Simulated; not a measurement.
**Moissanite 6O SiC: what the settings do to the optical spectrum**

Aim: to see which settings the spectrum of Moissanite 6O SiC depends on, and what each costs.

Main program and level: unnamed code; DFT, PBE, plane-wave PAW, default files, scalar-relativistic, independent-particle optical response without local fields.

## 1. The structure

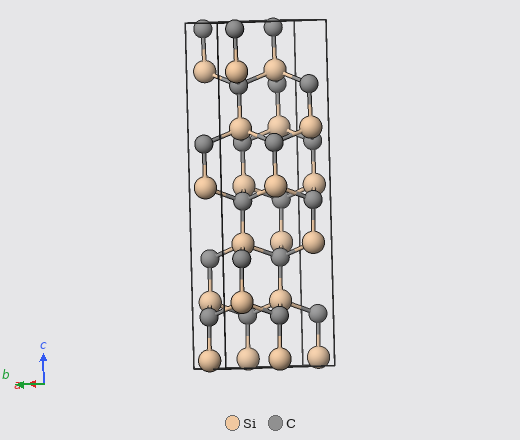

The cell as given, from a free direction (silicon light orange, carbon grey). This picture shows the conventional cell, with its axes. Some periodic images of atoms are drawn too.

## 2. Spectrum

The spectrum is a sum over vertical transitions between filled and empty bands at the fixed density, so many empty bands are needed.

The input, input.yaml:

```yaml
crystal:
  lattice:
    - [1.5389, -2.6675, 0.0]
    - [1.5389, 2.6675, 0.0]
    - [0.0, 0.0, 15.1219]
  atoms:
    - { symbol: Si, position: [0.1643, 0.8357, 0.80876] }
    - { symbol: Si, position: [0.8357, 0.1643, 0.30876] }
    - { symbol: Si, position: [0.4993, 0.5007, 0.9759] }
    - { symbol: Si, position: [0.5007, 0.4993, 0.4759] }
    - { symbol: Si, position: [0.8327, 0.1673, 0.642] }
    - { symbol: Si, position: [0.1673, 0.8327, 0.142] }
    - { symbol: C, position: [0.171, 0.829, 0.6832] }
    - { symbol: C, position: [0.829, 0.171, 0.1832] }
    - { symbol: C, position: [0.84, 0.16, 0.5183] }
    - { symbol: C, position: [0.16, 0.84, 0.0183] }
    - { symbol: C, position: [0.504, 0.496, 0.8497] }
    - { symbol: C, position: [0.496, 0.504, 0.3497] }
kpoints:
  mp_grid: { grid: [8, 8, 2] }
scf:
  occupations: { method: fixed }
hamiltonian:
  xc: pbe
  pseudopotentials: { kind: paw }
output:
  optics:
    e_range: [0, 14]
    de: 0.05
    sigma: 0.15
    nscf_kmesh: { grid: [8, 8, 2] }
    bands: { spectra_wanted_up_to: 14 }
```

On the command line:

```sh
$ dft run input.yaml --threads 4 --pin off --max-ram 8192MiB --backend cpu --events-out ev --progress --plain --runs-dir out
```

Numbers of over 12 decimals in the logs are rounded to 6 here.

Output:

```text
[...]
Crystal: 12 atoms, lattice volume = 124.151 Å³
Basis set: ecut = 420 eV, 2415 PW (Γ)
Bands: 36, of which v1, the nominal top of the filled ones, is band 24 counted from 1 (23 counted from 0)
[...]
Space group: Cmc21 (ITA 36), of the structure as read, at distance tolerance 5.0e-5 Å
k-points: 42 of 128
[...]
preconditioner: auto → none  [insulator: Δε(μ)=1.853 eV  Ē_g=11.958 eV  n_scr=10 (ndim 8)  ℏωp=23.1 eV  f_vac=0.000  ε∞_Penn≈4.7]
[...]
SCF 1 converged in 11 iterations: F = -5322.879736 eV  dr2 = 1.27e-12
[...]
SCF converged after 11 iterations
Free energy (F): -5322.879736 eV
[...]
Fermi energy:    9.628523 eV
[...]
(head of the table of spectra)
# eps_inf(xx yy zz) = 7.196501 7.279233 7.482143
# eps_inf_bands = all
# eps_inf_summed_bands(xx yy zz) = 7.149392 7.232677 7.433626
# eps_inf_completed(xx yy zz) = 7.196501 7.279233 7.482143
# k_sum = mesh_cells
# eps2_relative_error = 0.0005
# eps_inf_relative_error = 0.0041
# f_sum_n_eff(xx yy zz) = 38.997553 38.897548 38.836734 of n_electrons = 48.000000
# f_sum_n_eff_momentum_only(xx yy zz) = 46.196889 46.213971 46.196019
# n_bands = 73
# n_bands_set_by = photon_energy
# valid_up_to_ev = 18.900953
# evaluated_top_ev = 37.600000
# all_electron_strengths = true
# band_completion = completed
# lanczos_steps = 6
# wanted_up_to_ev = 14.000000
# change_inside_cells = 0.0007 (estimated)
```

The job ended after 1.9 min (4 threads of Arm Neoverse V1, shared host; peak memory 1.7 GiB).

Numbers from this step:

- electronic dielectric constant ε∞, mean over x, y and z (by symmetry where fewer were run): 7.319
- absorption onset, first axis (α over 10⁴ cm⁻¹, or the direct gap if that lies higher): 3.669 eV
- main peak of Im epsilon, first axis: 6.913 eV
- photocurrent from vertical transitions in a film 500 nm thick on a perfect mirror (two passes), AM1.5G, no front reflection, all carriers collected: 0.4838 mA/cm²
- least direct gap on the mesh: 3.120 eV
- bands summed: 73
- spectra valid up to: 18.90 eV
- program's estimate of the k-sum error in Im epsilon: 0.05 %
- electrons in the f-sum: 39.00

The Im ε by photon energy; read off at these points:

| photon energy (eV) | E ∥ x | E ∥ y | E ∥ z |
| --- | --- | --- | --- |
| 2.50 | 0 | 0 | 0 |
| 3.00 | 0.00118 | 0.00355 | 5.8e-4 |
| 3.50 | 0.0620 | 0.128 | 0.281 |
| 4.00 | 0.430 | 0.402 | 2.20 |
| 4.50 | 0.808 | 0.797 | 2.81 |
| 5.00 | 2.32 | 2.45 | 3.66 |
| 5.50 | 7.30 | 7.66 | 7.98 |
| 6.00 | 13.1 | 13.6 | 13.6 |
| 6.50 | 16.1 | 17.5 | 13.1 |
| 6.80 | 19.2 | 21.4 | 16.1 |
| 6.90 | 19.9 | 20.9 | 15.9 |
| 7.00 | 19.4 | 18.9 | 15.4 |
| 7.50 | 13.0 | 13.0 | 14.7 |
| 8.00 | 13.6 | 13.3 | 16.2 |
| 8.20 | 14.5 | 13.8 | 16.6 |
| 8.50 | 12.8 | 11.9 | 13.9 |
| 9.00 | 9.91 | 9.64 | 8.65 |
| 9.50 | 7.92 | 7.82 | 6.81 |
| 10.00 | 5.98 | 5.87 | 5.90 |
| 10.50 | 4.63 | 4.55 | 4.13 |
| 11.00 | 3.67 | 3.59 | 3.35 |
| 11.50 | 3.18 | 3.09 | 2.88 |
| 12.00 | 2.74 | 2.69 | 2.72 |
| 12.50 | 2.29 | 2.20 | 2.50 |
| 13.00 | 1.99 | 1.93 | 2.09 |
| 13.50 | 1.69 | 1.67 | 1.65 |
| 14.00 | 1.48 | 1.47 | 1.32 |

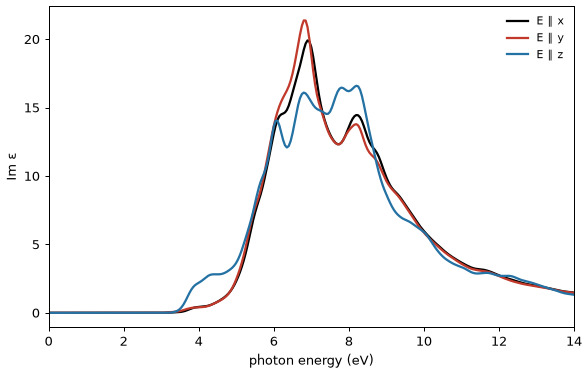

Im ε against photon energy.

The Im ε (E ∥ x) has its highest peak at 6.9 eV. 

## 3. Functional LDA

The cell stays as it is, so only the potential changes with the functional.

This step: DFT, LDA, plane-wave PAW, default files, scalar-relativistic, independent-particle optical response without local fields.

Changes to input.yaml since step 2:

```diff
@@ -23,3 +23,3 @@
 hamiltonian:
-  xc: pbe
+  xc: lda
   pseudopotentials: { kind: paw }
```

Output:

```text
[...]
Crystal: 12 atoms, lattice volume = 124.151 Å³
Basis set: ecut = 420 eV, 2415 PW (Γ)
Bands: 36, of which v1, the nominal top of the filled ones, is band 24 counted from 1 (23 counted from 0)
[...]
k-points: 42 of 128
[...]
SCF 1 converged in 11 iterations: F = -5113.112590 eV  dr2 = 1.01e-12
[...]
SCF converged after 11 iterations
Free energy (F): -5113.112590 eV
[...]
Fermi energy:    9.391939 eV
[...]
(head of the table of spectra)
# eps_inf(xx yy zz) = 7.306655 7.390027 7.592803
# eps_inf_bands = all
# eps_inf_summed_bands(xx yy zz) = 7.258759 7.342677 7.543495
# eps_inf_completed(xx yy zz) = 7.306655 7.390027 7.592803
# k_sum = mesh_cells
# eps2_relative_error = 0.0005
# eps_inf_relative_error = 0.0041
# f_sum_n_eff(xx yy zz) = 38.828078 38.725398 38.668158 of n_electrons = 48.000000
# f_sum_n_eff_momentum_only(xx yy zz) = 46.284710 46.299348 46.285498
# n_bands = 73
# n_bands_set_by = photon_energy
# valid_up_to_ev = 18.702150
# evaluated_top_ev = 37.250000
# all_electron_strengths = true
# band_completion = completed
# lanczos_steps = 6
# wanted_up_to_ev = 14.000000
# change_inside_cells = 0.0007 (estimated)
```

Run time: 1.9 min. Hardware: 4 threads; peak memory 1.7 GiB.

This step gave:

```
electronic dielectric constant ε∞, mean over x, y and z (by symmetry where fewer were run)                                                          : 7.430
absorption onset, first axis (α over 10⁴ cm⁻¹, or the direct gap if that lies higher)                                                               : 3.625 eV
main peak of Im epsilon, first axis                                                                                                                 : 6.846 eV
photocurrent from vertical transitions in a film 500 nm thick on a perfect mirror (two passes), AM1.5G, no front reflection, all carriers collected : 0.5562 mA/cm²
least direct gap on the mesh                                                                                                                        : 3.076 eV
spectra valid up to                                                                                                                                 : 18.70 eV
electrons in the f-sum                                                                                                                              : 38.83
```

The runs together, line E ∥ x. The Im ε, E ∥ x by photon energy; read off at these points:

| photon energy (eV) | base run | functional LDA |
| --- | --- | --- |
| 2.50 | 0 | 0 |
| 3.00 | 0.00118 | 0.00259 |
| 3.50 | 0.0620 | 0.0796 |
| 4.00 | 0.430 | 0.449 |
| 4.50 | 0.808 | 0.892 |
| 5.00 | 2.32 | 2.69 |
| 5.50 | 7.30 | 8.11 |
| 6.00 | 13.1 | 14.2 |
| 6.50 | 16.1 | 16.9 |
| 6.85 | 19.7 | 20.0 |
| 6.90 | 19.9 | 19.8 |
| 7.00 | 19.4 | 18.6 |
| 7.50 | 13.0 | 12.9 |
| 8.00 | 13.6 | 14.3 |
| 8.20 | 14.5 | 14.5 |
| 8.50 | 12.8 | 12.4 |
| 9.00 | 9.91 | 9.45 |
| 9.50 | 7.92 | 7.62 |
| 10.00 | 5.98 | 5.73 |
| 10.50 | 4.63 | 4.43 |
| 11.00 | 3.67 | 3.53 |
| 11.50 | 3.18 | 3.14 |
| 12.00 | 2.74 | 2.65 |
| 12.50 | 2.29 | 2.21 |
| 13.00 | 1.99 | 1.93 |
| 13.50 | 1.69 | 1.64 |
| 14.00 | 1.48 | 1.44 |

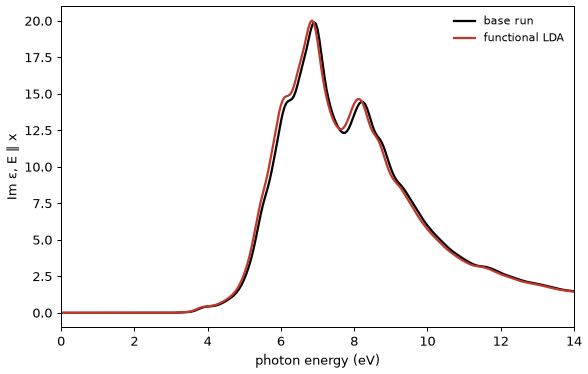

Im ε, E ∥ x, plotted against photon energy.

ε∞ goes from 7.32 to 7.43, the least direct gap goes from 3.12 to 3.08 eV, the onset goes from 3.67 to 3.62 eV and the main peak goes from 6.91 to 6.85 eV, at about the same cost.

## 4. Functional r2SCAN

r2SCAN is a meta-GGA; through the kinetic-energy density it tends to open gaps somewhat over a GGA.

This step: DFT, r2SCAN, plane-wave PAW, default files, scalar-relativistic, independent-particle optical response without local fields.

Changes to input.yaml since step 3:

```diff
@@ -23,3 +23,3 @@
 hamiltonian:
-  xc: lda
+  xc: r2scan
   pseudopotentials: { kind: paw }
```

Output:

```text
[...]
Crystal: 12 atoms, lattice volume = 124.151 Å³
Basis set: ecut = 500 eV, 3199 PW (Γ), exchange–correlation on 96×96×480 points (64 copies of the dense FFT grid, shifted against one another)
Bands: 36, of which v1, the nominal top of the filled ones, is band 24 counted from 1 (23 counted from 0)
[...]
k-points: 42 of 128
[...]
SCF 1 converged in 11 iterations: F = -5347.933549 eV  dr2 = 7.84e-12
[...]
SCF converged after 11 iterations
Free energy (F): -5347.933549 eV
[...]
Fermi energy:    9.517828 eV
[...]
(head of the table of spectra)
# eps_inf(xx yy zz) = 6.531157 6.605570 6.769710
# eps_inf_bands = all
# eps_inf_summed_bands(xx yy zz) = 6.486415 6.561399 6.723630
# eps_inf_completed(xx yy zz) = 6.531157 6.605570 6.769710
# k_sum = mesh_cells
# eps2_relative_error = 0.0005
# eps_inf_relative_error = 0.0043
# f_sum_n_eff(xx yy zz) = 41.135566 41.040373 40.968848 of n_electrons = 48.000000
# f_sum_n_eff_momentum_only(xx yy zz) = 43.919280 43.938408 43.911500
# n_bands = 73
# n_bands_set_by = photon_energy
# valid_up_to_ev = 20.138235
# evaluated_top_ev = 39.600000
# all_electron_strengths = true
# band_completion = completed
# lanczos_steps = 6
# wanted_up_to_ev = 14.000000
# change_inside_cells = 0.0005 (estimated)
```

Run time: 2.5 min. Hardware: 4 threads; peak memory 2.2 GiB.

This step gave:

- electronic dielectric constant ε∞, mean over x, y and z (by symmetry where fewer were run): 6.635
- absorption onset, first axis (α over 10⁴ cm⁻¹, or the direct gap if that lies higher): 4.113 eV
- main peak of Im epsilon, first axis: 7.517 eV
- least direct gap on the mesh: 3.533 eV
- spectra valid up to: 20.14 eV
- electrons in the f-sum: 41.14

The runs together, line E ∥ x. Im ε, E ∥ x against photon energy; read off at these points:

| photon energy (eV) | base run | functional r2SCAN |
| --- | --- | --- |
| 3.00 | 0.00118 | 0 |
| 3.50 | 0.0620 | 0.00344 |
| 4.00 | 0.430 | 0.0737 |
| 4.50 | 0.808 | 0.369 |
| 5.00 | 2.32 | 0.724 |
| 5.50 | 7.30 | 2.03 |
| 6.00 | 13.1 | 6.20 |
| 6.50 | 16.1 | 11.1 |
| 6.90 | 19.9 | 13.2 |
| 7.00 | 19.4 | 13.8 |
| 7.50 | 13.0 | 18.3 |
| 8.00 | 13.6 | 13.0 |
| 8.20 | 14.5 | 11.9 |
| 8.50 | 12.8 | 12.3 |
| 9.00 | 9.91 | 13.2 |
| 9.50 | 7.92 | 10.3 |
| 10.00 | 5.98 | 8.13 |
| 10.50 | 4.63 | 6.35 |
| 11.00 | 3.67 | 4.94 |
| 11.50 | 3.18 | 3.91 |
| 12.00 | 2.74 | 3.21 |
| 12.50 | 2.29 | 2.95 |
| 13.00 | 1.99 | 2.45 |
| 13.50 | 1.69 | 2.08 |
| 14.00 | 1.48 | 1.82 |

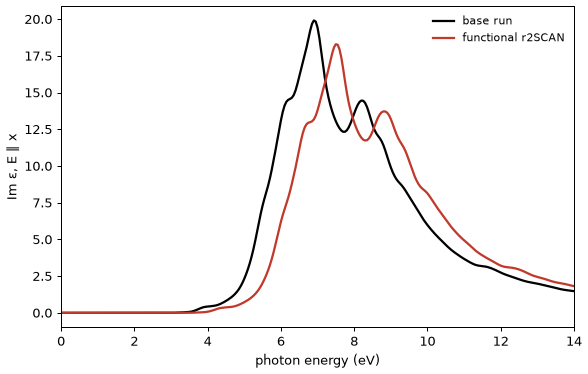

Im ε, E ∥ x against photon energy.

ε∞ goes from 7.32 to 6.64, the least direct gap goes from 3.12 to 3.53 eV, the onset goes from 3.67 to 4.11 eV and the main peak goes from 6.91 to 7.52 eV, at 1.3 times the base run's time.

## 5. Static response with local fields, r2SCAN

A static field by perturbation theory: the induced potential is included, and the Born charges come with it.

This step: DFT, r2SCAN, plane-wave PAW, default files, scalar-relativistic, static field response by perturbation theory with local fields.

Changes to input.yaml since step 4:

```diff
@@ -25,8 +25,2 @@
   pseudopotentials: { kind: paw }
-output:
-  optics:
-    e_range: [0, 14]
-    de: 0.05
-    sigma: 0.15
-    nscf_kmesh: { grid: [8, 8, 2] }
-    bands: { spectra_wanted_up_to: 14 }
+dielectric: {}
```

Output:

```text
[...]
Crystal: 12 atoms, lattice volume = 124.151 Å³
Basis set: ecut = 500 eV, 3199 PW (Γ), exchange–correlation on 96×96×480 points (64 copies of the dense FFT grid, shifted against one another)
Bands: 36, of which v1, the nominal top of the filled ones, is band 24 counted from 1 (23 counted from 0)
[...]
k-points: 68 of 128 (irreducible under 1 space group operation, time reversal used)
[...]
SCF 1 converged in 11 iterations: F = -5347.933549 eV  dr2 = 8.54e-12
[...]
DFPT response loops at Γ: preconditioner auto → Resta (q_TF=auto, 2.329 Å⁻¹)  ε∞=5.2 (no band partly filled); β = 1.00, the filter's whole step (`scf.mixing.beta` (0.50) is not read by the response loops at its default; to damp them type it under 1.00, their step now; it binds the ground state too); Broyden in place of MSR1
[...]
Bands: 25, of which v1, the nominal top of the filled ones, is band 24 counted from 1 (23 counted from 0)
k-points: 30 of 200 (time reversal used)
[...]
SCF 1 converged in 5 iterations: F = -5347.667597 eV  dr2 = 9.16e-8
[...]
SCF converged after 11 iterations
Free energy (F): -5347.933549 eV
[...]
Fermi energy:    9.517828 eV
[...]
ε∞ (high-frequency dielectric tensor):
[...]
solved inside a basis spanned on kpoints, on 10×10×2 k-points, its susceptibility summed on 12×12×2: ε∞ is read to err by 5.5e-2, Z* by 2.7e-2 e (field_mesh: kpoints solves on kpoints); Z* is corrected for what the basis lacks
```

Wall time 2.3 min (4 threads); peak memory 2.6 GiB; 9 min of CPU time.

This step gave:

| Property | Result |
| --- | --- |
| electronic dielectric constant ε∞, mean over x, y and z (by symmetry where fewer were run) | 6.619 |

ε∞ with local fields:

```
6.51 0.00 0.00
0.00 6.59 0.00
0.00 0.00 6.76
```

Diagonal elements. Born, by row:

| atom | Z*xx (e) | Z*yy (e) | Z*zz (e) |
| --- | --- | --- | --- |
| Si1 | 2.706 | 2.711 | 2.871 |
| Si2 | 2.706 | 2.711 | 2.871 |
| Si3 | 2.692 | 2.694 | 2.607 |
| Si4 | 2.692 | 2.694 | 2.607 |
| Si5 | 2.725 | 2.728 | 2.815 |
| Si6 | 2.725 | 2.728 | 2.815 |
| C7 | -2.712 | -2.714 | -2.75 |
| C8 | -2.712 | -2.714 | -2.75 |
| C9 | -2.695 | -2.688 | -2.846 |
| C10 | -2.695 | -2.688 | -2.846 |
| C11 | -2.716 | -2.731 | -2.696 |
| C12 | -2.716 | -2.731 | -2.696 |

The principal values of the ε∞ with local fields are 6.51, 6.59 and 6.76.

## 6. The ladder

Missteps, static runs and runs along another axis are left out of this table.

Times are for 4 threads of Arm Neoverse V1, shared host. The series side by side:

| no. | run | electronic dielectric constant ε∞, mean over x, y and z (by symmetry where fewer were run) | least direct gap on the mesh (eV) | absorption onset, first axis (α over 10⁴ cm⁻¹, or the direct gap if that lies higher) (eV) | main peak of Im epsilon, first axis (eV) | time | memory (GiB) |
| --- | --- | --- | --- | --- | --- | --- | --- |
| 1 | spectrum | 7.319 | 3.120 | 3.669 | 6.913 | 1.9 min | 1.7 |
| 2 | functional LDA | 7.430 | 3.076 | 3.625 | 6.846 | 1.9 min | 1.7 |
| 3 | functional r2SCAN | 6.635 | 3.533 | 4.113 | 7.517 | 2.5 min | 2.2 |

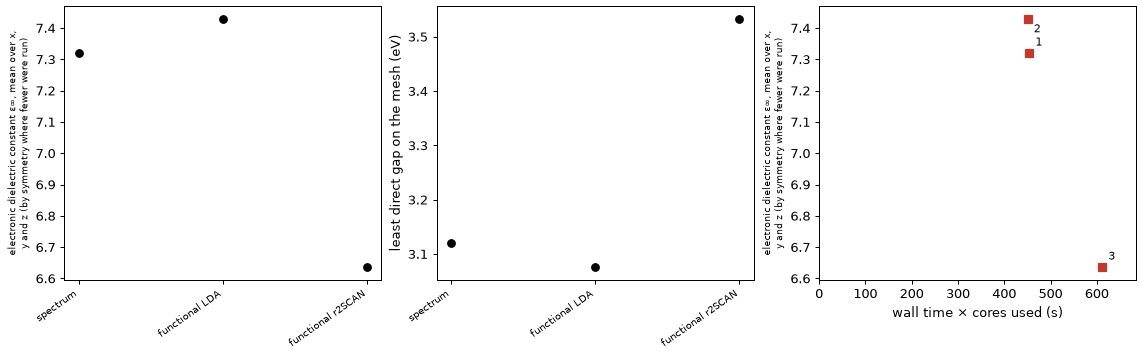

The series as plots; the last panel sets the first result against cost, with the runs numbered as in the table.

## 7. What came out

```json
{
  "electronic dielectric constant ε∞, mean over x, y and z (by symmetry where fewer were run) (independent particles)": "7.32",
  "absorption onset, first axis (α over 10⁴ cm⁻¹, or the direct gap if that lies higher)": "3.67 eV",
  "main peak of Im epsilon, first axis": "6.91 eV",
  "photocurrent from vertical transitions in a film 500 nm thick on a perfect mirror (two passes), AM1.5G, no front reflection, all carriers collected": "0.484 mA/cm²",
  "electronic dielectric constant ε∞, mean over x, y and z (by symmetry where fewer were run) (static response with local fields, r2SCAN)": "6.62"
}
```

ε∞ moves most in “functional r2SCAN” (-9 %) and “functional LDA” (+2 %). The absorption coefficient passes 10⁴ cm⁻¹ only at 3.67 eV, 0.55 eV above the least direct gap: the lowest transitions are weak or forbidden for this polarisation, or few states take part. Across the runs of step 6 the electronic dielectric constant ε∞, mean over x, y and z (by symmetry where fewer were run) runs from 6.64 (functional r2SCAN) to 7.43 (functional LDA). In the base spectrum excitons and phonon-assisted transitions are missing, and so are local fields; PBE gaps are as a rule too small, which pulls the onset down and ε∞ up. In the base run ε includes the program's bounded estimate of what the bands above those summed add.

[Logs are printed without paths, hosts, clocks, repeated set-up lines and the standing remarks that a program may print on its own settings, such as how far it seeks lower states.]

[Hosts, paths, dates, database ids (printed as entryN), source tags and the programs' standing remarks are cut or masked in the printed files.]
